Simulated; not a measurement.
# NbB2: the cost of one run

Computed with an electronic-structure code (DFT r²SCAN, scalar-relativistic, plane waves, PAW, unless a step's input says otherwise).

2 further runs of the same task are left out: 1 for a known fault of the program, 1 that didn't finish.

## (1) Starting point

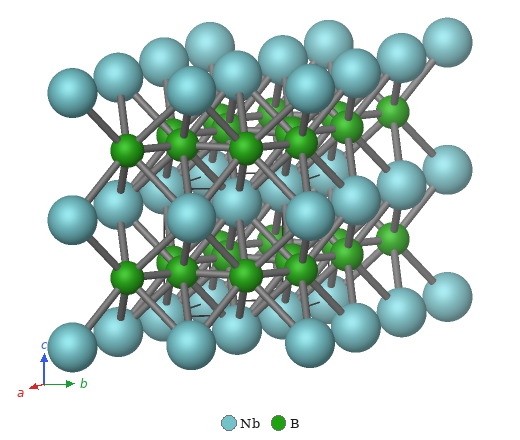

The starting structure, seen slightly off an axis (niobium teal, boron green). 3×2×2 cells are drawn. Atoms on the faces are drawn again on the opposite ones.

Coordinates:

```
Nb B
1.0
     3.10123    0.00000    0.00000
    -1.55061    2.68574    0.00000
     0.00000    0.00000    3.32507
Nb B
1 2
Cartesian
  0.0000 0.0000 0.0000
  0.0000 1.7905 1.6625
  1.5506 0.8952 1.6625
```

An earlier run at r²SCAN left this cell at 9.232 Å³/atom and -0.01 GPa (12×12×10 mesh).

The changes: atom 2 (B) moved 0.12 Å along y; strain e3 = +0.03, atoms carried along; all atoms moved at random (σ = 0.06 Å), cell strained at random (1 %).

## (2) Atom 2 (B) moved 0.12 Å along y

input.yaml reads:

```yaml
crystal:
  lattice:
    - [3.1012299762, 0.0, 0.0]
    - [-1.5506149881, 2.6857439424, 0.0]
    - [0.0, 0.0, 3.3250663333]
  atoms:
    - { symbol: Nb, position: [0.0, 0.0, 0.0] }
    - { symbol: B, position: [0.3556735122, 0.7113470244, 0.5] }
    - { symbol: B, position: [0.6666666667, 0.3333333333, 0.5] }
basis:
  ecutwfc: 500
  ecutrho_ratio: 4
kpoints:
  mp_grid: { grid: [12, 12, 10] }
hamiltonian:
  xc: r2scan
scf:
  occupations: { method: gaussian, width: 0.05 }
output:
  forces: true
  stress: true
  eigenvalues: true
  write_density: true
  write_potential: true
  elf: true
  volumetric_format: npy
```

The run is started by

```
> dft run input.yaml --threads 4 --pin off --max-ram 7168MiB --backend cpu --events-out ev --progress --plain --runs-dir out
```

**Question.** How long does this run take on 4 threads of Arm Neoverse V2, shared host, and how much memory does it need?

About 6.8 s, with a peak of 0.5 GiB.
